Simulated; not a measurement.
# ZnCu₂SiS₄: what Al Kα photoemission sees of the valence band

ZnCu₂SiS₄, orthorhombic, space group Pmn2₁ (No. 31), a = 7.437 Å, b = 6.400 Å and c = 6.139 Å. An LDA calculation by the program (a plane-wave cutoff of 420 eV and 4 × 4 × 4 k-points); the density of states was taken on 6 × 6 × 6 k-points. Each shell's density of states is weighted with its atomic cross section and its angular factor (linearly polarised light, analyser at 10°) and broadened (Gaussian of 0.35 eV, Lorentzian of 0.1 eV).

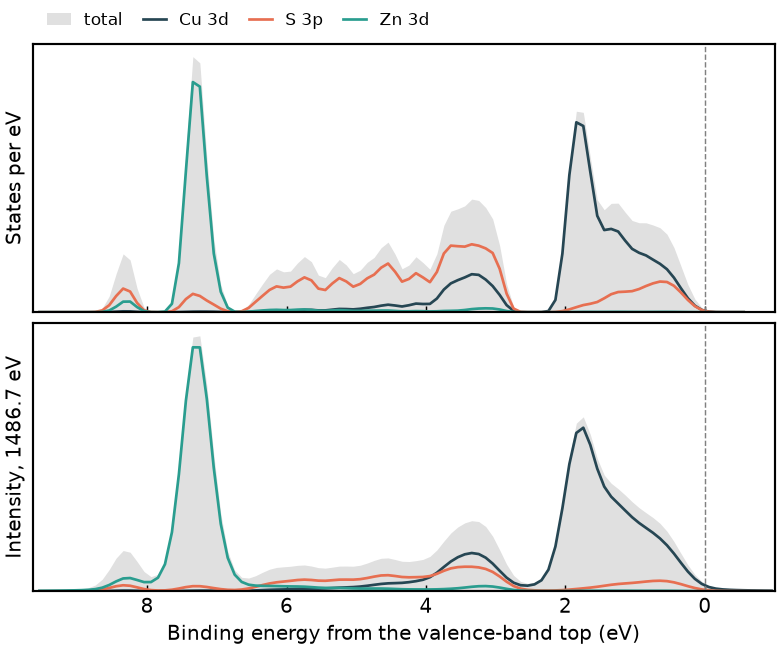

Of the filled states in the plot 36 % are S 3p, but they give 15 % of the intensity that these states yield at 1486.7 eV, since their cross section per electron is small. In the plot the spectrum peaks at 1.7 eV (Cu 3d, 96 %), 3.3 eV (Cu 3d, 55 %), 7.2 eV (Zn 3d, 95 %) and 8.3 eV (a mix, Zn 3d first with 32 %). Another strong line lies outside the plot: S 3s at 13.3 eV.

Kohn–Sham levels stand in for ionisation energies here, which is an approximation. LDA puts filled localised shells such as Zn 3d too high; measured ones lie deeper as a rule.

Run time: 92 s on 4 threads of Intel Xeon Platinum 8375C at 2.90GHz (Ice Lake), shared host (SCF, states at listed k-points, bands and DOS, LDA, ZnCu2SiS4, 16 atoms, k-mesh 4×4×4, cutoff 420 eV, dense mesh 6×6×6).
